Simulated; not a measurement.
# Single-point calculation, with input and output: Ga7FeO12 (part 1 of 2)

System: Ga7FeO12 (defect cell, 20 atoms in the cell).
Method: DFT, PBE, plane waves, PAW, spin-polarised.

The structure derives from a Materials Project entry. Figures and captions count atoms from 1; the log counts them from 0 in places.

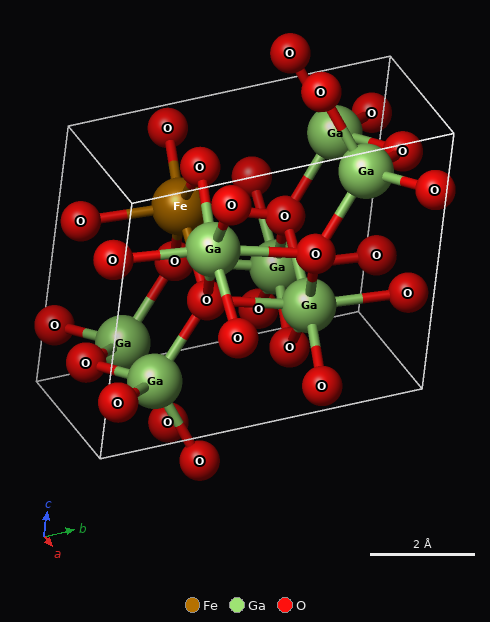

Fig. 1: The structure (ball-and-stick view of the cell of the calculation, seen slightly off an axis; bonded neighbours outside the cell are drawn too).

Input file
```yaml
crystal:
  lattice:
    - [0.0, 6.1665860655, 0.0]
    - [-6.2270971196, 1.5416465164, -0.0062236436]
    - [-1.3979838443, 3.0832930328, 5.7089373004]
  atoms:
    - { symbol: Fe, position: [0.3238283712, 0.31390036, 0.6977216758], spin: 4.0 }
    - { symbol: Ga, position: [0.8309592744, 0.3162450596, 0.6817786731] }
    - { symbol: Ga, position: [0.6726147847, 0.6813654812, 0.315279477] }
    - { symbol: Ga, position: [0.1736601882, 0.6815741722, 0.3144068067] }
    - { symbol: Ga, position: [0.8510403682, 0.1782617085, 0.2095907731] }
    - { symbol: Ga, position: [0.3522378577, 0.1778612594, 0.2097643981] }
    - { symbol: Ga, position: [0.1483050664, 0.8190593632, 0.7945311962] }
    - { symbol: Ga, position: [0.6494139237, 0.8167622353, 0.796228253] }
    - { symbol: O, position: [0.3816907824, 0.9886762259, 0.7458956511] }
    - { symbol: O, position: [0.880051205, 0.9916009557, 0.7446189905] }
    - { symbol: O, position: [0.6196237495, 0.0061153159, 0.2600352288] }
    - { symbol: O, position: [0.1215002895, 0.0069416311, 0.2551228379] }
    - { symbol: O, position: [0.7006857631, 0.348202314, 0.4349375625] }
    - { symbol: O, position: [0.1924178542, 0.3479276911, 0.4347920641] }
    - { symbol: O, position: [0.3054468468, 0.6564955132, 0.5614884658] }
    - { symbol: O, position: [0.80610312, 0.6515249341, 0.5652368508] }
    - { symbol: O, position: [0.5287592365, 0.6705850269, 0.1100310478] }
    - { symbol: O, position: [0.0275338903, 0.6735906266, 0.1089727313] }
    - { symbol: O, position: [0.4753811734, 0.3262482757, 0.8945553643] }
    - { symbol: O, position: [0.9691872305, 0.3257473144, 0.8942573241] }
  host:
    lattice:
      - [6.2270971196, -1.5416465164, 0.0062236436]
      - [6.2270971196, 1.5416465164, 0.0062236436]
      - [-1.3979838443, 0.0, 5.7089373004]
    atoms:
      - { symbol: Ga, position: [0.3414969631, 0.3414969631, 0.6858233311] }
      - { symbol: Ga, position: [0.6585030369, 0.6585030369, 0.3141766689] }
      - { symbol: Ga, position: [0.9100736983, 0.9100736983, 0.2052722564] }
      - { symbol: Ga, position: [0.0899263017, 0.0899263017, 0.7947277436] }
      - { symbol: O, position: [0.5039752977, 0.5039752977, 0.7433114352] }
      - { symbol: O, position: [0.4960247023, 0.4960247023, 0.2566885648] }
      - { symbol: O, position: [0.8263047176, 0.8263047176, 0.4356657513] }
      - { symbol: O, position: [0.1736952824, 0.1736952824, 0.5643342487] }
      - { symbol: O, position: [0.1635091202, 0.1635091202, 0.1092019369] }
      - { symbol: O, position: [0.8364908798, 0.8364908798, 0.8907980631] }
basis:
  ecutwfc: 420
  xc_grid: 2
kpoints:
  mp_grid: { grid: [2, 2, 2], shift: [0.5, 0.5, 0.5] }
hamiltonian:
  xc: pbe
scf:
  occupations: { method: methfessel_paxton, width: 0.001 }
output:
  forces: true
  eigenvalues: true
magnetization:
  spin_polarized: true
```

Hardware: 4 threads of AMD EPYC (Zen 3), 189 GiB of memory available, shared host.

Command:
```bash
dft run input.yaml --threads 4 --pin off --max-ram 8192MiB --backend cpu --events-out ev --progress --plain --runs-dir out
```

The program's output
```
Engine: dft, x86_64-unknown-linux-gnu
Pseudopotentials: kind: paw
Pseudopotential: Fe, paw, valence charge 16, recommended cutoff 420 eV (normal), Fe.paw
Pseudopotential: Ga, paw, valence charge 13, recommended cutoff 420 eV (normal), Ga.paw
Pseudopotential: O, paw, valence charge 6, recommended cutoff 420 eV (normal), O.paw
Functional definition: PBE
  parameter kappa = 0.804
  parameter beta = 0.06672455060314922
  exchange = pbe_x(kappa = kappa, mu = beta*pi^2/3)
  correlation = pbe_c(beta = beta)
Crystal: 20 atoms, lattice volume = 219.276 Å³
Basis set: ecut = 420 eV, 4295 PW (Γ), exchange–correlation on 90×90×90 points (8 copies of the dense FFT grid, shifted against one another)
Bands: 112, of which v1, the nominal top of the filled ones, is band 90 counted from 1 (89 counted from 0)
Symmetry: 1 space group operations
Space group: P1 (ITA 1), of the structure as read, at distance tolerance 6.0e-5 Å
Magnetic group: BNS 1.1 (UNI 1), of the structure as read, at distance tolerance 6.0e-5 Å
k-points: 4 of 8 (time reversal used)
Non-local potential: Fe, projectors of the file, l = 0: 3, l = 1: 2, l = 2: 3, l = 3: 1
Non-local potential: Ga, projectors of the file, l = 0: 2, l = 1: 2, l = 2: 3, l = 3: 1
Non-local potential: O, projectors of the file, l = 0: 2, l = 1: 2, l = 2: 1
PAW form: soft (Blöchl's): semilocal exchange-correlation on the pseudo side does not see the compensation charge
PAW one-centre angular grid: Fe, 590 points (default); XC on 64 Gauss nodes
PAW one-centre angular grid: Ga, 590 points (default); XC on 64 Gauss nodes
PAW one-centre angular grid: O, 110 points (default); XC on 64 Gauss nodes
Initial density: superposition of atomic densities (chi_scale 0.1, normalization cell, long waves kept (reshape's long-wave potential 0.05 eV rms))
Starting moments: Σ|m| = 4 μB on 1 of 20 sites
Initial wavefunctions: pseudopotential atomic-orbital guess
Functional: x = pbe(κ = 0.804, μ = 0.2195149727645171), c = pbe(β = 0.06672455060314922)
SCF iter   1: F=—  HF=-37779.851729 eV  |F-HF|=—  |Δ(HF+E_count)|=         —  Δρ=6.17e-2 (↑6.17e-2 ↓4.96e-2)  dr2=1.37e1  dr2_m=6.59e-1  M=5.000 μB ∫|m|=5.001 μB  β_m=0.30  ethr=3.10e-3  ⟨swp⟩=6.4  Hψ=3170  notcnv=0  defer=18
Mixer restart at iter 1: flushing history
preconditioner: auto → Resta (q_TF=auto, 2.638 Å⁻¹)  ε∞=4.5  [insulator: Δε(μ)=0.402 eV  Ē_g=17.500 eV  σ=0.001 eV  W_gap=1.00  n_scr=66 (ndim 8)  ℏωp=32.8 eV  f_vac=0.000  D(μ)=0.00/eV (n_scr^D=0)  ε∞_Penn≈4.5]
spin=Collinear: Resta preconditioning applied to the charge; magnetization (m = ρ↑ − ρ↓) channel mixes plain (no charge-response kernel on spin).
SCF iter   2: F=—  HF=-37777.424565 eV  |F-HF|=—  |Δ(HF+E_count)|=    2.43e0  Δρ=3.79e-2 (↑3.79e-2 ↓3.42e-2)  dr2=5.03e0  dr2_m=4.09e-1  M=5.000 μB ∫|m|=5.004 μB  β_m=0.51  ethr=3.10e-3  ⟨swp⟩=2.6  Hψ=1808  notcnv=0  defer=131
SCF iter   3: F=—  HF=-37776.019032 eV  |F-HF|=—  |Δ(HF+E_count)|=    1.41e0  Δρ=1.24e-2 (↑1.24e-2 ↓1.22e-2)  dr2=7.73e-1  dr2_m=2.88e-2  M=5.000 μB ∫|m|=5.018 μB  β_m=0.53  ethr=2.81e-3  ⟨swp⟩=3.0  Hψ=1597  notcnv=0  defer=131
SCF iter   4: F=—  HF=-37775.890892 eV  |F-HF|=—  |Δ(HF+E_count)|=   1.28e-1  Δρ=4.27e-3 (↑3.23e-3 ↓4.27e-3)  dr2=1.06e-1  dr2_m=2.27e-3  M=5.000 μB ∫|m|=5.031 μB  β_m=0.55  ethr=4.32e-4  ⟨swp⟩=2.6  Hψ=1818  notcnv=0  defer=129
SCF iter   5: F=—  HF=-37775.906570 eV  |F-HF|=—  |Δ(HF+E_count)|=         —  Δρ=1.87e-3 (↑1.66e-3 ↓1.87e-3)  dr2=2.29e-2  dr2_m=1.52e-4  M=5.000 μB ∫|m|=5.035 μB  β_m=0.55  ethr=5.90e-5  ⟨swp⟩=3.5  Hψ=1674  notcnv=0  defer=129
Mixer restart at iter 5: flushing history
SCF iter   6: F=—  HF=-37775.918674 eV  |F-HF|=—  |Δ(HF+E_count)|=   1.21e-2  Δρ=1.08e-3 (↑1.02e-3 ↓1.08e-3)  dr2=7.00e-3  dr2_m=3.29e-5  M=5.000 μB ∫|m|=5.035 μB  β_m=0.78  ethr=1.28e-5  ⟨swp⟩=2.8  Hψ=1527  notcnv=0  defer=129
SCF iter   7: F=—  HF=-37775.930032 eV  |F-HF|=—  |Δ(HF+E_count)|=   1.14e-2  Δρ=6.85e-4 (↑6.85e-4 ↓6.01e-4)  dr2=2.32e-3  dr2_m=1.68e-5  M=5.000 μB ∫|m|=5.036 μB  β_m=0.70  ethr=3.91e-6  ⟨swp⟩=3.0  Hψ=1686  notcnv=0  defer=129
SCF iter   8: F=—  HF=-37775.930068 eV  |F-HF|=—  |Δ(HF+E_count)|=   3.59e-5  Δρ=3.15e-4 (↑1.53e-4 ↓3.15e-4)  dr2=4.77e-4  dr2_m=2.46e-5  M=5.000 μB ∫|m|=5.036 μB  β_m=0.74  ethr=1.29e-6  ⟨swp⟩=2.6  Hψ=1686  notcnv=0  defer=129
SCF iter   9: F=—  HF=-37775.930150 eV  |F-HF|=—  |Δ(HF+E_count)|=   8.20e-5  Δρ=7.84e-5 (↑7.84e-5 ↓7.81e-5)  dr2=4.25e-5  dr2_m=3.81e-7  M=5.000 μB ∫|m|=5.036 μB  β_m=0.73  ethr=2.66e-7  ⟨swp⟩=2.5  Hψ=1684  notcnv=0  defer=129
SCF iter  10: F=—  HF=-37775.930248 eV  |F-HF|=—  |Δ(HF+E_count)|=         —  Δρ=7.60e-5 (↑2.18e-5 ↓7.60e-5)  dr2=1.61e-5  dr2_m=2.61e-6  M=5.000 μB ∫|m|=5.036 μB  β_m=0.73  ethr=2.37e-8  ⟨swp⟩=2.5  Hψ=1678  notcnv=0  defer=129
Mixer restart at iter 10: flushing history
iteration 10: the input's own smearing fills from here on; a Gaussian of 0.001 eV has filled iterations ahead of it
SCF iter  11: F=—  HF=-37775.930253 eV  |F-HF|=—  |Δ(HF+E_count)|=   5.20e-6  S|Δr|=    0.00e0  Δρ=7.28e-5 (↑3.94e-5 ↓7.28e-5)  dr2=2.35e-5  dr2_m=8.33e-7  M=5.000 μB ∫|m|=5.036 μB  β_m=0.57  ethr=9.00e-9  ⟨swp⟩=2.4  Hψ=1543  notcnv=0  defer=129
SCF iter  12: F=—  HF=-37775.930249 eV  |F-HF|=—  |Δ(HF+E_count)|=   4.43e-6  S|Δr|=    0.00e0  Δρ=2.36e-5 (↑1.04e-5 ↓2.36e-5)  dr2=2.21e-6  dr2_m=1.96e-7  M=5.000 μB ∫|m|=5.036 μB  β_m=0.62  ethr=9.00e-9  ⟨swp⟩=2.0  Hψ=1524  notcnv=0  defer=129
SCF iter  13: F=—  HF=-37775.930250 eV  |F-HF|=—  |Δ(HF+E_count)|=   7.88e-7  S|Δr|=    0.00e0  Δρ=6.77e-6 (↑6.77e-6 ↓6.56e-6)  dr2=4.38e-7  dr2_m=8.53e-10  M=5.000 μB ∫|m|=5.036 μB  β_m=0.56  ethr=1.23e-9  ⟨swp⟩=2.0  Hψ=1435  notcnv=0  defer=129
SCF iter  14: F=—  HF=-37775.930250 eV  |F-HF|=—  |Δ(HF+E_count)|=   2.63e-7  S|Δr|=    0.00e0  Δρ=4.77e-6 (↑2.39e-6 ↓4.77e-6)  dr2=1.09e-7  dr2_m=7.12e-9  M=5.000 μB ∫|m|=5.036 μB  β_m=0.78  ethr=2.44e-10  ⟨swp⟩=2.0  Hψ=1352  notcnv=0  defer=129
SCF iter  15: F=-37775.930250 eV  HF=-37775.930250 eV  |F-HF|=3.45e-9  |Δ(HF+E_count)|=   6.96e-8  S|Δr|=    0.00e0  Δρ=8.58e-7 (↑8.53e-7 ↓8.58e-7)  dr2=5.27e-9  dr2_m=6.69e-11  M=5.000 μB ∫|m|=5.036 μB  ethr=5.59e-11  ⟨swp⟩=10.1  Hψ=3750  notcnv=0
SCF 1 converged in 15 iterations: F = -37775.930250 eV  dr2 = 5.27e-9
  greatest PAW one-centre occupation: 1.003 electrons in one spin orbital (limit 2), on the Fe atom at site 0 (counted from 0), in its partial waves of l = 1
```

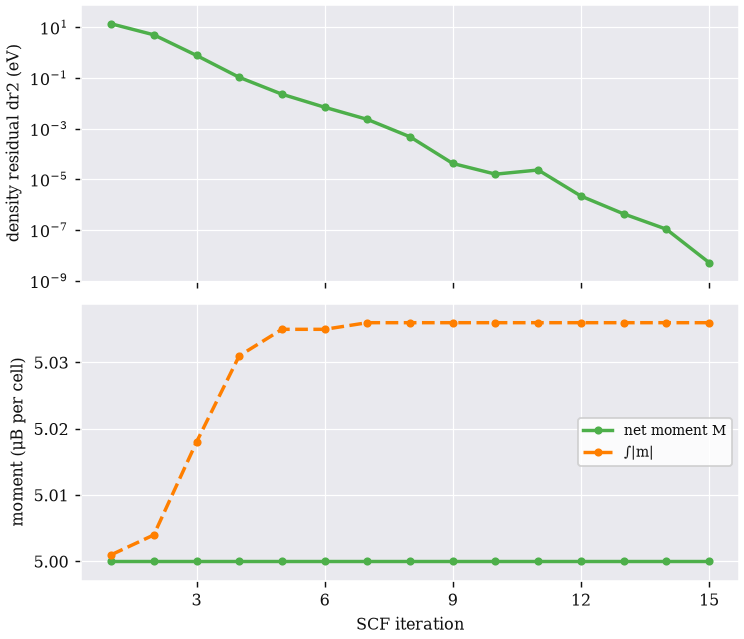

Fig. 2: Convergence of the self-consistent field: density residual dr2 and magnetic moment against the SCF iteration. The residual falls almost steadily, with no more than small rises. The net moment stays at 5.0 μB per cell.

```
this state was not tested for a lower state beside it, because cold or Methfessel-Paxton smearing, or corrected tetrahedra, fill the levels in a way that the test cannot read (fill_not_monotonic; see scf.lower_state_search)
SCF converged after 15 iterations
Magnetization: 5.0000 μB (92.0000 up, 87.0000 down)
Absolute magnetization: 5.0364 μB (∫|ρ↑−ρ↓|, with the PAW one-centre terms)
Spin contamination: 0.0047 ħ² per cell (⟨S²⟩ above its minimum at these occupations)
Per-site moments (μB) at R_I (Å): [(3.7535981096324393, 0.8063977098076851), (0.004217735170336538, 0.8114332310202603), (0.0008981073953769566, 0.8103515248991754), (0.0006884804643571015, 0.8111053039480497), (0.004397893611997847, 0.7660219138905072), (0.00420498485847607, 0.7662034659875187), (0.00384361818689036, 0.7654219968266156), (0.002807993031955283, 0.7645220863557011), (0.1164824680834439, 0.7671265200216734), (0.008144946098953255, 0.7683175851657797), (0.011820710471938925, 0.7660219138905072), (0.005011473132366658, 0.7671490316100209), (0.06880337273547509, 0.7760132832630906), (0.06928703281595062, 0.7756008499239522), (0.08617271230176028, 0.7780662345892989), (0.011538176494753976, 0.7787247068313593), (0.010149322141464984, 0.7645220863557011), (0.008495647274853186, 0.7654219968266156), (0.15398851699444846, 0.7690066538930388), (0.15238496424268105, 0.7686724066980265)]
Free energy (F): -37775.930250 eV
Harris-Foulkes:  -37775.930250 eV  (|F-HF|=3.45e-9)
Internal energy: -37775.930250 eV  (E = F + TS)
E sigma→0 (E₀):  -37775.930250 eV
Fermi energy:    8.998379 eV
Step filling:    the computed levels leave a gap of 1.0812 eV = 1081.2 smearing widths at the electron count; against every level under it full and every level over it empty, smearing changes F+E_penalty+E_count by +0.00e0 meV and its σ→0 estimate by +0.00e0 meV
--- Per-component energies (eV) ---
  E_band       = -619.504974
  E_kinetic    = 3247.680934
  E_local      = -19516.638424  (includes V_loc(G=0)·N_el)
  E_nonlocal   = 3833.243384
  E_hartree    = 8598.771227
  E_xc         = -1468.761366
  E_vxc        = -1666.828742  (∫ρ·V_xc dr)
  E_paw        = -17251.078392  (= ΣΔE_a)
  E_vpaw       = -3714.530162  (= ΣTr[D̂ρ^β])
  E_aug_tail   = 0.029723  (compensation charges beyond the density's cutoff)
  E_ewald      = -15219.177335
  E_smearing   = -0.000000  (= −TS)
  E_closure    = 0.000000  (closes the sum)
  Σ components = -37775.930250   (vs F -37775.930250, Δ=0.00e0)
```

Time and hardware: the run behind this (20 atoms in its input) took 35 s of wall time on 4 threads of AMD EPYC (Zen 3). The machine was shared with other jobs. The program was a development build.
